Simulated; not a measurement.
## Single-point calculation of GaFe3

System: GaFe3 (4 atoms in the cell).
Method: DFT, PBE, PAW with the program's default frozen-core files, scalar-relativistic, spin-polarised.

The structure derives from an entry of the Crystallography Open Database. It belongs to a series of runs on one base structure; here: collinear moments, PAW files. Figures and captions count atoms from 1; the log counts them from 0 in places.

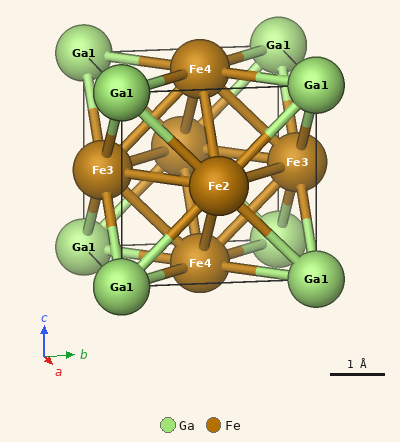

The input geometry (ball-and-stick view of the cell of the calculation, seen slightly off an axis; atoms are numbered from 1 in the order of the input).

Input file:
```yaml
crystal:
  lattice:
    - [3.701, 0.0, 0.0]
    - [0.0, 3.701, 0.0]
    - [0.0, 0.0, 3.701]
  atoms:
    - { symbol: Ga, position: [0.0, 0.0, 0.0] }
    - { symbol: Fe, position: [0.0, 0.5, 0.5], spin: 3.0 }
    - { symbol: Fe, position: [0.5, 0.0, 0.5], spin: 3.0 }
    - { symbol: Fe, position: [0.5, 0.5, 0.0], spin: 3.0 }
magnetization:
  spin_polarized: true
kpoints:
  mp_grid: { grid: [8, 8, 8] }
scf:
  occupations: { method: fermi_dirac, width: 0.03 }
  lower_state_search: "off"
hamiltonian:
  xc: pbe
  pseudopotentials: { kind: paw }
output:
  forces: true
  stress: true
  eigenvalues: true
```

Run as:
```bash
dft run input.yaml --threads 2 --pin off --max-ram 4096MiB --backend cpu --events-out ev --progress --plain --runs-dir out
```

What the program printed:
```
Engine: dft, aarch64-unknown-linux-gnu
Pseudopotentials: kind: paw
Pseudopotential: Ga, paw, valence charge 13, recommended cutoff 420 eV (normal), Ga.paw
Pseudopotential: Fe, paw, valence charge 16, recommended cutoff 420 eV (normal), Fe.paw
Functional definition: PBE
  parameter kappa = 0.804
  parameter beta = 0.06672455060314922
  exchange = pbe_x(kappa = kappa, mu = beta*pi^2/3)
  correlation = pbe_c(beta = beta)
Crystal: 4 atoms, lattice volume = 50.694 Å³
Basis set: ecut = 420 eV, 1021 PW (Γ), exchange–correlation on 50×50×50 points (8 copies of the dense FFT grid, shifted against one another)
Bands: 42, of which v1, the nominal top of the filled ones, is band 31 counted from 1 (30 counted from 0)
Symmetry: 48 space group operations
Space group: Pm-3m (ITA 221), of the structure as read, at distance tolerance 3.7e-5 Å
Magnetic group: BNS 221.92 (UNI 1594), of the structure as read, at distance tolerance 3.7e-5 Å
k-points: 35 of 512
Non-local potential: Ga, projectors of the file, l = 0: 2, l = 1: 2, l = 2: 3, l = 3: 1
Non-local potential: Fe, projectors of the file, l = 0: 3, l = 1: 2, l = 2: 3, l = 3: 1
PAW form: soft (Blöchl's): semilocal exchange-correlation on the pseudo side does not see the compensation charge
PAW one-centre angular grid: Ga, 590 points (default); XC on 64 Gauss nodes
PAW one-centre angular grid: Fe, 590 points (default); XC on 64 Gauss nodes
Initial density: superposition of atomic densities (chi_scale 0.1, normalization cell)
Starting moments: Σ|m| = 9 μB on 3 of 4 sites
Initial wavefunctions: pseudopotential atomic-orbital guess
Functional: x = pbe(κ = 0.804, μ = 0.2195149727645171), c = pbe(β = 0.06672455060314922)
iter 1 solved again at ethr=1.83e-3 eV; its pass at ethr=3.10e-3 eV (dr2=1.12e0 eV) is discarded
SCF iter   1: F=—  HF=-17225.051277 eV  |F-HF|=—  |Δ(HF+E_count)|=         —  Δρ=3.82e-2 (↑3.05e-2 ↓3.82e-2)  dr2=1.12e0  dr2_m=3.75e-1  M=7.231 μB ∫|m|=7.610 μB  β_m=0.30  ethr=1.83e-3  ⟨swp⟩=1.0  Hψ=13667  notcnv=0
Mixer restart at iter 1: flushing history
preconditioner: auto → Kerker (q_TF=auto, 2.814 Å⁻¹)  [metal: Δε(μ)=0.042 eV  Ē_g=10.580 eV  σ=0.030 eV  W_gap=0.33  n_scr=18 (ndim 8)  ℏωp=31.7 eV  f_vac=0.000  D(μ)=1.55/eV (n_scr^D=6)]
spin=Collinear: Kerker preconditioning applied to the charge; magnetization (m = ρ↑ − ρ↓) channel mixes plain (no charge-response kernel on spin).
spin-set hold released at iteration 1 (the charge has settled, or the pull on large starting moments outlasts its swing): the magnetisation degrees of freedom join the quasi-Newton model from the next iteration; the mixer history was flushed
SCF iter   2: F=—  HF=-17224.997670 eV  |F-HF|=—  |Δ(HF+E_count)|=   5.36e-2  Δρ=2.75e-2 (↑2.50e-2 ↓2.75e-2)  dr2=6.38e-1  dr2_m=1.95e-1  M=7.207 μB ∫|m|=7.625 μB  β_m=0.62  ethr=1.83e-3  ⟨swp⟩=2.0  Hψ=4136  notcnv=0
SCF iter   3: F=—  HF=-17225.022796 eV  |F-HF|=—  |Δ(HF+E_count)|=   2.51e-2  Δρ=1.36e-2 (↑9.32e-3 ↓1.36e-2)  dr2=3.06e-1  dr2_m=8.37e-3  M=7.014 μB ∫|m|=7.578 μB  β_m=0.53  ethr=1.05e-3  ⟨swp⟩=2.3  Hψ=5274  notcnv=0  defer=158
SCF iter   4: F=—  HF=-17224.954095 eV  |F-HF|=—  |Δ(HF+E_count)|=   6.87e-2  Δρ=2.68e-3 (↑2.31e-3 ↓2.68e-3)  dr2=2.14e-2  dr2_m=3.47e-4  M=7.009 μB ∫|m|=7.602 μB  β_m=0.58  ethr=5.01e-4  ⟨swp⟩=2.9  Hψ=5041  notcnv=0  defer=234
SCF iter   5: F=—  HF=-17224.948093 eV  |F-HF|=—  |Δ(HF+E_count)|=   6.00e-3  Δρ=2.93e-3 (↑2.93e-3 ↓1.45e-3)  dr2=8.92e-3  dr2_m=6.88e-4  M=7.007 μB ∫|m|=7.610 μB  β_m=0.65  ethr=3.52e-5  ⟨swp⟩=2.1  Hψ=5114  notcnv=0  defer=240
SCF iter   6: F=—  HF=-17224.946306 eV  |F-HF|=—  |Δ(HF+E_count)|=   1.79e-3  Δρ=6.63e-4 (↑3.58e-4 ↓6.63e-4)  dr2=2.45e-4  dr2_m=4.63e-5  M=7.021 μB ∫|m|=7.624 μB  β_m=0.82  ethr=1.46e-5  ⟨swp⟩=2.0  Hψ=4560  notcnv=0  defer=240
SCF iter   7: F=—  HF=-17224.946312 eV  |F-HF|=—  |Δ(HF+E_count)|=   6.88e-6  Δρ=3.57e-4 (↑2.37e-4 ↓3.57e-4)  dr2=1.30e-4  dr2_m=2.41e-6  M=7.024 μB ∫|m|=7.627 μB  β_m=0.91  ethr=4.01e-7  ⟨swp⟩=2.3  Hψ=3768  notcnv=0  defer=240
SCF iter   8: F=—  HF=-17224.946287 eV  |F-HF|=—  |Δ(HF+E_count)|=   2.56e-5  Δρ=3.98e-5 (↑3.98e-5 ↓3.17e-5)  dr2=2.38e-6  dr2_m=7.48e-8  M=7.024 μB ∫|m|=7.627 μB  β_m=0.96  ethr=2.12e-7  ⟨swp⟩=2.1  Hψ=3825  notcnv=0  defer=240
SCF iter   9: F=—  HF=-17224.946288 eV  |F-HF|=—  |Δ(HF+E_count)|=   1.23e-6  Δρ=3.27e-5 (↑3.27e-5 ↓2.58e-5)  dr2=1.37e-6  dr2_m=9.91e-9  M=7.024 μB ∫|m|=7.627 μB  β_m=0.98  ethr=3.91e-9  ⟨swp⟩=2.0  Hψ=3566  notcnv=0  defer=240
SCF iter  10: F=-17224.946288 eV  HF=-17224.946288 eV  |F-HF|=5.18e-8  |Δ(HF+E_count)|=   2.57e-7  Δρ=8.80e-6 (↑8.80e-6 ↓6.94e-6)  dr2=8.61e-8  dr2_m=5.17e-10  M=7.024 μB ∫|m|=7.627 μB  ethr=1.64e-10  ⟨swp⟩=8.4  Hψ=13764  notcnv=0
SCF 1 converged in 10 iterations: F = -17224.946288 eV  dr2 = 8.61e-8
  greatest PAW one-centre occupation: 1.002 electrons in one spin orbital (limit 2), on the Fe atom at site 1 (counted from 0), in its partial waves of l = 1
```

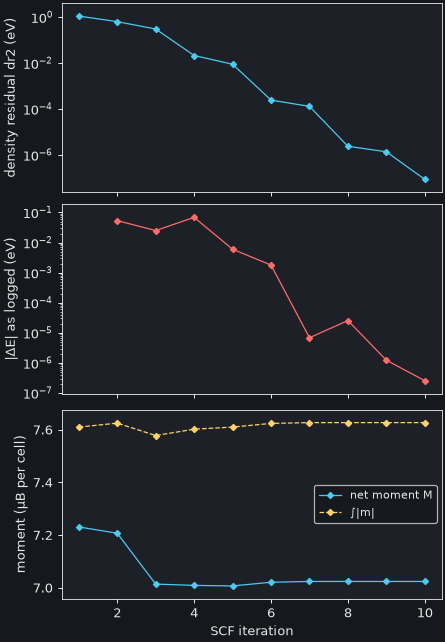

Convergence of the self-consistent field: density residual dr2, size of the energy change and magnetic moment against the SCF iteration. The residual falls at every step. The net moment goes from 7.2 to 7.0 μB per cell.

```
SCF converged after 10 iterations
Magnetization: 7.0238 μB (34.0119 up, 26.9881 down)
Absolute magnetization: 7.6216 μB (∫|ρ↑−ρ↓|, with the PAW one-centre terms)
Spin contamination: 0.1667 ħ² per cell (⟨S²⟩ above its minimum at these occupations)
Per-site moments (μB) at R_I (Å): [(-0.11721235246402885, 1.0795134063332077), (2.4237552227979107, 1.0795134063332077), (2.4237552227979116, 1.0795134063332077), (2.423755222797912, 1.0795134063332077)]
Free energy (F): -17224.946288 eV
Harris-Foulkes:  -17224.946288 eV  (|F-HF|=5.18e-8)
Internal energy: -17224.941269 eV  (E = F + TS)
E sigma→0 (E₀):  -17224.943778 eV
Entropy (-TS):   -0.005019 eV (-1.255 meV/atom)
Fermi energy:    16.250642 eV
--- Per-component energies (eV) ---
  E_band       = -698.704271
  E_kinetic    = 1163.195953
  E_local      = -8145.422472  (includes V_loc(G=0)·N_el)
  E_nonlocal   = 1084.655684
  E_hartree    = 3510.529991
  E_xc         = -421.530597
  E_vxc        = -511.764265  (∫ρ·V_xc dr)
  E_paw        = -6089.619174  (= ΣΔE_a)
  E_vpaw       = -1310.460416  (= ΣTr[D̂ρ^β])
  E_aug_tail   = 0.002273  (compensation charges beyond the density's cutoff)
  E_ewald      = -8326.752927
  E_smearing   = -0.005019  (= −TS)
  E_closure    = -0.000000  (closes the sum)
  Σ components = -17224.946288   (vs F -17224.946288, Δ=0.00e0)
--- Forces (eV/Å), atoms counted from 1 ---
  atom   1  Ga    -0.00000000    -0.00000000    -0.00000000
  atom   2  Fe     0.00000000     0.00000000     0.00000000
  atom   3  Fe     0.00000000    -0.00000000    -0.00000000
  atom   4  Fe     0.00000000    -0.00000000     0.00000000
  max |Σ_I F_I| component: 2.68e-28 eV/Å
--- Stress (GPa, compression-positive) ---
       -5.990000      -0.000000       0.000000
        0.000000      -5.990000       0.000000
        0.000000       0.000000      -5.990000
  P = ⅓ Tr σ = -5.9900 GPa (-59.900 kbar)
--- Band table (eV; the first three rows and the last of 70) ---
  k-point 0 ↑: bands = ["-71.9984", "-71.9530", "-71.9530", "-38.1196", "-38.1196", "-38.1196", "-38.0448", "-38.0448", "-38.0448", "-37.8852", "-37.8852", "-37.8852", "1.7544", "1.7544", "1.7912", "1.7912", "1.7912", "6.0695", "11.1829", "12.4579", "12.4579", "12.6783", "12.6783", "12.6783", "14.3732", "14.3732", "14.3732", "14.9770", "14.9770", "15.5727", "16.0423", "16.0423", "16.0423", "16.6302", "16.6302", "16.6302", "21.1848", "23.2846", "23.2846", "26.9415", "26.9415", "26.9415"]
  k-point 1 ↑: bands = ["-71.9968", "-71.9545", "-71.9529", "-38.1159", "-38.1159", "-38.1145", "-38.0460", "-38.0460", "-38.0452", "-37.8912", "-37.8878", "-37.8878", "1.7572", "1.7644", "1.7920", "1.7924", "1.7924", "6.2447", "11.2543", "12.3307", "12.5640", "12.6924", "12.6924", "12.7159", "14.2505", "14.2505", "14.3265", "14.8730", "14.9746", "15.4998", "15.6299", "15.6299", "15.8889", "16.0425", "17.3123", "17.3123", "21.5766", "23.2898", "24.0858", "26.3993", "26.5233", "26.5233"]
  k-point 2 ↑: bands = ["-71.9925", "-71.9587", "-71.9529", "-38.1062", "-38.1062", "-38.1009", "-38.0495", "-38.0495", "-38.0459", "-37.9068", "-37.8941", "-37.8941", "1.7641", "1.7884", "1.7940", "1.7951", "1.7951", "6.7568", "11.2887", "11.9512", "12.7139", "12.7139", "12.8171", "12.8568", "14.0424", "14.0424", "14.2034", "14.5124", "14.9302", "14.9532", "15.1748", "15.1748", "15.3023", "16.0429", "18.4642", "18.4642", "21.8506", "23.3061", "25.0779", "25.0779", "25.1190", "26.6424"]
  k-point 34 ↓: bands = ["-69.1715", "-69.1715", "-69.1715", "-35.4219", "-35.4219", "-35.4219", "-35.3792", "-35.2399", "-35.2399", "-35.2399", "-35.1093", "-35.1093", "1.7375", "1.7375", "1.7375", "1.8317", "1.8317", "9.7995", "13.5009", "13.5009", "13.5009", "13.9782", "13.9782", "13.9782", "15.8248", "15.8248", "15.8248", "16.0966", "17.1790", "17.1790", "17.1790", "17.3663", "17.3663", "18.0716", "18.0716", "18.0716", "19.5372", "21.9993", "21.9993", "21.9993", "33.6713", "33.6713"]
```

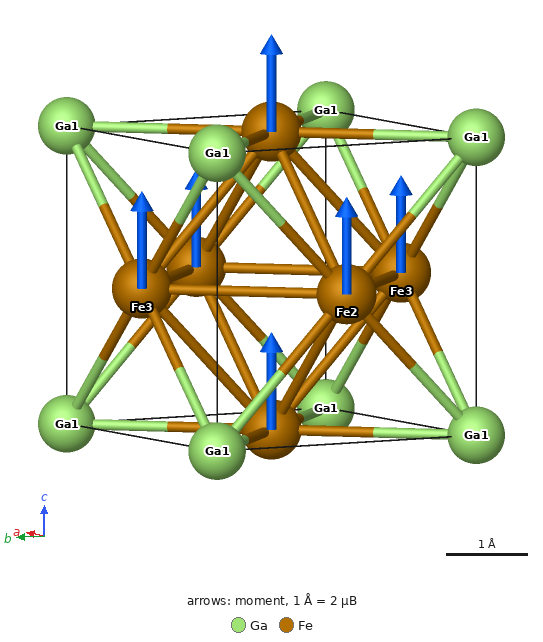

Magnetic moments of the sites as blue arrows (ball-and-stick view of the cell of the calculation, seen at an oblique angle; atoms are numbered from 1 in the order of the input); small moments hardly show. The run is collinear, so the axis drawn is arbitrary. Site moments: all 3 Fe atoms (2.42 μB); Ga1 (−0.12 μB). They are counted near the atoms and needn't add up to the moment of the cell.

Results in brief:

| quantity | value |
| --- | --- |
| outcome | converged |
| space group (tolerance 0.01 Å) | Pm-3m (221) |
| electrons treated | 61 |
| free energy | −17224.9463 eV |
| Fermi energy | 16.251 eV |
| net moment of the cell | 7.02 μB |
| integrated absolute moment | 7.62 μB |
| pressure | −5.99 GPa |
| largest force (length of the vector) | under 0.001 eV/Å |
| hardware | 2 threads of Arm Neoverse N1, 24 GiB of memory available, shared host |
| wall time | 9.2 s (CPU time 18 s) |
| peak memory | 0.4 GiB |

Notes:

The cell is under a tension of 6.0 GPa at this level, so it is not at its equilibrium volume.
